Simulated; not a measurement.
# The band structure of LiBr

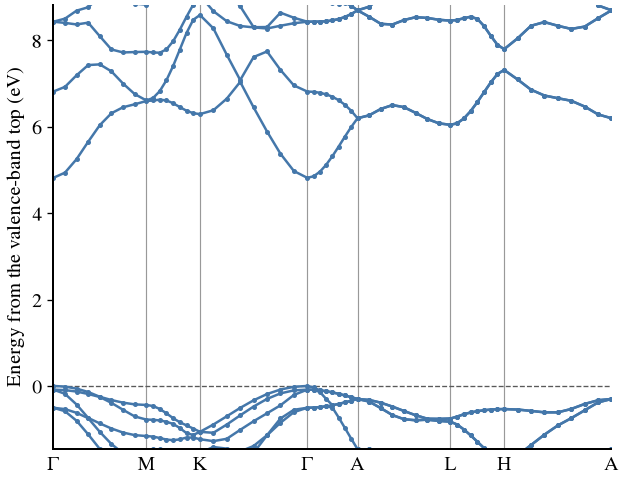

LiBr, hexagonal, space group P6₃mc (No. 186), a = 4.046 Å and c = 6.483 Å. The plot shows bands taken from an LDA calculation by the program (a plane-wave cutoff of 420 eV and 6 × 6 × 4 k-points). Dots are the computed points. Zero is the top of the valence band.

Both band edges lie at Γ on this path. The gap is 4.82 eV and direct on this path, to within 0.01 eV. Gaps from LDA tend to fall short of measured ones, often by a third or more. Spin–orbit coupling isn't included. This is not the usual form of LiBr, which has the space group Fm3̄m.

```
point  highest filled (eV)  lowest empty (eV)  difference (eV)
    Γ                 0.00               4.82             4.82
    M                −0.44               6.59             7.03
    K                −1.06               6.29             7.35
    A                −0.30               6.20             6.50
    L                −0.75               6.04             6.80
    H                −0.54               7.31             7.85
```

Run times and hardware (LDA, LiBr, 4 atoms, k-mesh 6×6×4, cutoff 420 eV), all on 2 threads of Arm Neoverse V2, shared host:

| run | dense mesh | wall time |
| --- | --- | --- |
| cell relaxation | – | 5.2 s |
| SCF, dense-mesh levels and bands, from a saved state | 12×12×6 | 7.5 s |
